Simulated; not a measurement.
**Single-point calculation of C₈H₂₂AlN**

- system: C₈H₂₂AlN (Al(NHMe2)Et3)
- method: RKS wB97M-V/def2-mTZVP

Some settings of this run were made unusual or wrong on purpose. The geometry comes from this level: PBE-D4/def2-SVP.

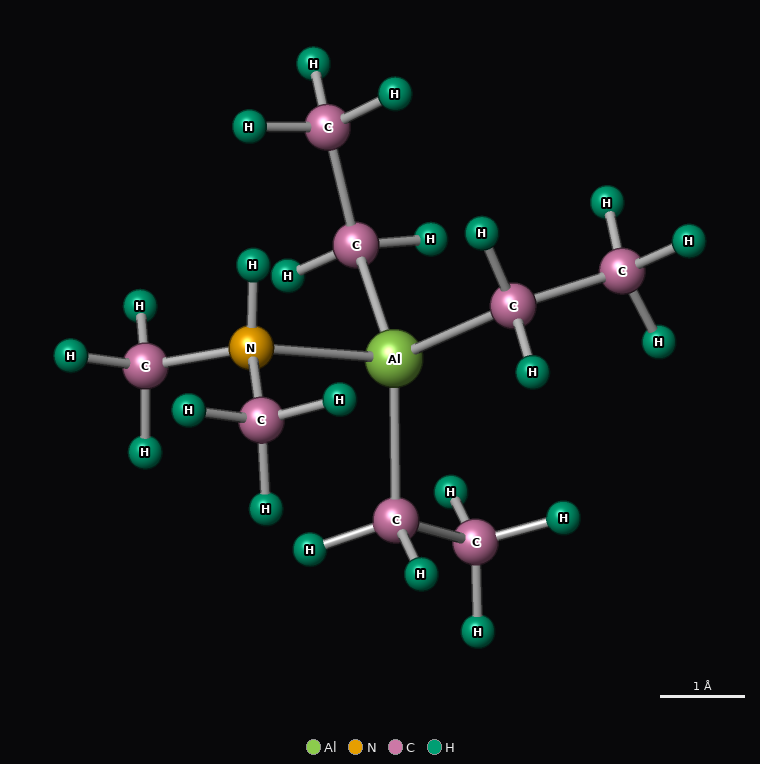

*The structure as given in the input (ball-and-stick view, seen at a tilt). Sticks mark near contacts.*

Bond lengths as drawn: Al–C 2.00 to 2.01 Å, Al–N 2.10 Å, C–C 1.54 Å, C–H 1.11 to 1.12 Å, C–N 1.48 Å and H–N 1.03 Å.

### What the run reported

```json
{"quantity": "outcome", "value": "converged"}
{"quantity": "total energy", "value": "−16672.8311 eV"}
{"quantity": "SCF solution under orbital rotations", "value": "stable"}
{"quantity": "largest force (length of the vector)", "value": "8.170 eV/Å"}
{"quantity": "dipole moment", "value": "4.03 D"}
{"quantity": "hardware", "value": "4 threads of Arm Neoverse V1, 23 GiB of memory available, shared host"}
{"quantity": "wall time", "value": "47 s (CPU time 3 min)"}
{"quantity": "peak memory", "value": "1.4 GiB"}
```

### Diagnosis

A setting was made wrong on purpose: grid. The run converged all the same; its numbers are those of the faulty input and shouldn't be used.

### The input
```yaml
crystal:
  periodic: [false, false, false]
  atoms:
    - {symbol: Al, position_ang: [-0.032104, -0.111981, -0.251464]}
    - {symbol: N, position_ang: [0.167242, -0.053567, 1.842853]}
    - {symbol: C, position_ang: [0.869520, -1.244188, 2.361868]}
    - {symbol: C, position_ang: [-1.112679, 0.197320, 2.533707]}
    - {symbol: H, position_ang: [0.775623, 0.767785, 1.984530]}
    - {symbol: H, position_ang: [1.842753, -1.349932, 1.847403]}
    - {symbol: H, position_ang: [0.262838, -2.143853, 2.141605]}
    - {symbol: H, position_ang: [1.034515, -1.184133, 3.459837]}
    - {symbol: H, position_ang: [-0.981071, 0.277626, 3.634812]}
    - {symbol: H, position_ang: [-1.562912, 1.129960, 2.146213]}
    - {symbol: H, position_ang: [-1.807817, -0.636878, 2.318000]}
    - {symbol: C, position_ang: [1.901424, -0.175278, -0.793800]}
    - {symbol: C, position_ang: [2.112351, 0.189435, -2.275561]}
    - {symbol: H, position_ang: [2.332392, -1.185620, -0.601420]}
    - {symbol: H, position_ang: [2.505421, 0.520133, -0.161706]}
    - {symbol: H, position_ang: [3.178903, 0.167540, -2.593539]}
    - {symbol: H, position_ang: [1.567591, -0.505655, -2.951143]}
    - {symbol: H, position_ang: [1.732060, 1.208404, -2.505177]}
    - {symbol: C, position_ang: [-0.900632, 1.661518, -0.601221]}
    - {symbol: C, position_ang: [-0.147061, 2.876104, -0.033998]}
    - {symbol: H, position_ang: [-1.962730, 1.673931, -0.262514]}
    - {symbol: H, position_ang: [-0.969783, 1.764690, -1.709586]}
    - {symbol: H, position_ang: [-0.596407, 3.856683, -0.309660]}
    - {symbol: H, position_ang: [-0.106564, 2.868243, 1.080787]}
    - {symbol: H, position_ang: [0.909014, 2.902649, -0.380988]}
    - {symbol: C, position_ang: [-1.144823, -1.750241, -0.562845]}
    - {symbol: C, position_ang: [-1.720223, -1.806767, -1.992297]}
    - {symbol: H, position_ang: [-1.987734, -1.805159, 0.167214]}
    - {symbol: H, position_ang: [-0.539963, -2.668290, -0.373697]}
    - {symbol: H, position_ang: [-2.339150, -2.711168, -2.186836]}
    - {symbol: H, position_ang: [-2.363531, -0.926043, -2.209844]}
    - {symbol: H, position_ang: [-0.916463, -1.803267, -2.761502]}
basis:
  gaussian: {orbitals: def2-mTZVP, final_grid: {core_spheres: 1, valence_spheres: 1, degree: 3}}
hamiltonian: {xc: {name: wB97M-V}}
scf: {omitted_lower_state_checks: [starts]}
output: {forces: true}
```

Run as:
```bash
dft run in.yaml --threads 4 --pin off --events-out ev --progress --plain --max-ram 6963MiB
```

### Log
```
Functional definition: wB97M-V
  name "wB97M-V"
  cite "Mardirossian & Head-Gordon, J. Chem. Phys. 144, 214110 (2016) doi:10.1063/1.4952647"
  cite "Becke, J. Chem. Phys. 107, 8554 (1997) doi:10.1063/1.475007"
  cite "Vydrov & Van Voorhis, J. Chem. Phys. 133, 244103 (2010) doi:10.1063/1.3521275"
  # Of w^i u^j: cxij and so on, Table III.
  parameter omega = 0.3/bohr
  parameter cx = 0.15
  parameter cx01 = 1.007
  parameter cx10 = 0.259
  parameter css00 = 0.443
  parameter css04 = -1.437
  parameter css10 = -4.535
  parameter css20 = -3.390
  parameter css43 = 4.278
  parameter cos00 = 1.000
  parameter cos10 = 1.358
  parameter cos20 = 2.924
  parameter cos21 = -8.812
  parameter cos60 = -1.390
  parameter cos61 = 9.142
  parameter b = 6.0
  parameter c = 0.01
  gx(w, u) = 1 - cx + cx01*u + cx10*w
  gss(w, u) = css00 + css04*u^4 + css10*w + css20*w^2 + css43*w^4*u^3
  gos(w, u) = cos00 + cos10*w + (cos20 + cos21*u)*w^2 + (cos60 + cos61*u)*w^6
  exchange = spin_sum(e_x_unif_sr(omega)*gx(b97_w, b97_u_x)) + cx*exact_x_sr(omega) + exact_x_lr(omega)
  correlation = spin_sum(e_c_pw_mod_same_spin*gss(b97_w, b97_u_same))
      + integral(e_c_pw_mod_opposite_spin*gos(b97_w_opposite, b97_u_opposite)) + vv10(b, c)
these checks for a lower state are left out or cut short: starts
2556 factors; integrals over basis functions are off by at most 1.1e-3 eV
778 factors; integrals over basis functions are off by at most 6.0e-6 eV
mean field evaluation 1: about -16724.3929 eV, gradient 8.0e1 eV
mean field evaluation 2: about -16729.9975 eV, gradient 6.3e1 eV
mean field evaluation 4: about -16739.0312 eV, gradient 2.3e0 eV
mean field evaluation 8: about -16671.1996 eV, gradient 2.3e1 eV
mean field evaluation 16: about -16672.8306 eV, gradient 2.6e-2 eV
mean field -16672.83058393 eV, -612.7152227090 hartree, gradient 8.9e-5 eV, S^2 0.000000; 0 other end points of the search recorded, 0 dependent functions left out
the calculation of the forces begins
reference -16672.83109502 eV, -612.7152414912 hartree; 45, 45 occupied and 214, 214 virtual orbitals, 2556 factors
Total energy: -16672.83109502 eV, -612.7152414912 hartree
Atom 0 at    -0.032104    -0.111981    -0.251464 Å, force    -2.465786    -2.080154    -0.320817 eV/Å
Atom 1 at     0.167242    -0.053567     1.842853 Å, force     0.589369     0.072554     5.072754 eV/Å
Atom 2 at     0.869520    -1.244188     2.361868 Å, force     1.493180     1.923784    -2.923143 eV/Å
Atom 3 at    -1.112679     0.197320     2.533707 Å, force     3.800231     0.184413    -2.564409 eV/Å
Atom 4 at     0.775623     0.767785     1.984530 Å, force    -5.008435    -4.188167    -1.571635 eV/Å
Atom 5 at     1.842753    -1.349932     1.847403 Å, force    -1.792334    -0.543821     2.428770 eV/Å
Atom 6 at     0.262838    -2.143853     2.141605 Å, force     2.155878     1.686192     0.781794 eV/Å
Atom 7 at     1.034515    -1.184133     3.459837 Å, force    -2.146198    -0.384657    -3.419590 eV/Å
Atom 8 at    -0.981071     0.277626     3.634812 Å, force    -1.352421    -0.281983    -3.183338 eV/Å
Atom 9 at    -1.562912     1.129960     2.146213 Å, force    -1.163374    -3.264332     2.517077 eV/Å
Atom 10 at    -1.807817    -0.636878     2.318000 Å, force     3.284556     1.356407     1.012284 eV/Å
Atom 11 at     1.901424    -0.175278    -0.793800 Å, force     2.768144     3.778426    -6.693477 eV/Å
Atom 12 at     2.112351     0.189435    -2.275561 Å, force    -1.595456    -3.844599     4.197291 eV/Å
Atom 13 at     2.332392    -1.185620    -0.601420 Å, force    -0.497828     2.877350    -0.940412 eV/Å
Atom 14 at     2.505421     0.520133    -0.161706 Å, force    -1.629902    -0.800060    -2.791342 eV/Å
Atom 15 at     3.178903     0.167540    -2.593539 Å, force    -3.083882    -1.227243     2.317487 eV/Å
Atom 16 at     1.567591    -0.505655    -2.951143 Å, force     1.381596     0.858557     2.913952 eV/Å
Atom 17 at     1.732060     1.208404    -2.505177 Å, force     1.405303    -2.798148     1.279518 eV/Å
Atom 18 at    -0.900632     1.661518    -0.601221 Å, force     3.015833     5.664482     5.018829 eV/Å
Atom 19 at    -0.147061     2.876104    -0.033998 Å, force    -2.018635    -0.173231    -6.528116 eV/Å
Atom 20 at    -1.962730     1.673931    -0.262514 Å, force     2.174022     1.641130    -2.301662 eV/Å
Atom 21 at    -0.969783     1.764690    -1.709586 Å, force     1.403586    -0.508412     3.344535 eV/Å
Atom 22 at    -0.596407     3.856683    -0.309660 Å, force     1.072547    -3.586194     1.125959 eV/Å
Atom 23 at    -0.106564     2.868243     1.080787 Å, force    -1.524711    -0.853256    -2.638272 eV/Å
Atom 24 at     0.909014     2.902649    -0.380988 Å, force    -1.976045    -1.419291     2.627196 eV/Å
Atom 25 at    -1.144823    -1.750241    -0.562845 Å, force    -4.222704    -0.364197    -2.663744 eV/Å
Atom 26 at    -1.720223    -1.806767    -1.992297 Å, force     4.305607     3.276690     1.557208 eV/Å
Atom 27 at    -1.987734    -1.805159     0.167214 Å, force     2.353415     0.152339    -0.535800 eV/Å
Atom 28 at    -0.539963    -2.668290    -0.373697 Å, force     0.266019     3.953635    -0.752415 eV/Å
Atom 29 at    -2.339150    -2.711168    -2.186836 Å, force     2.501242     2.606007     1.628888 eV/Å
Atom 30 at    -2.363531    -0.926043    -2.209844 Å, force     0.180326    -3.829825     1.131728 eV/Å
Atom 31 at    -0.916463    -1.803267    -2.761502 Å, force    -3.673144     0.115606     0.872903 eV/Å
Dipole moment:     0.249665     0.193063     0.778092 e Å
Checks for a lower state left out: starts
```
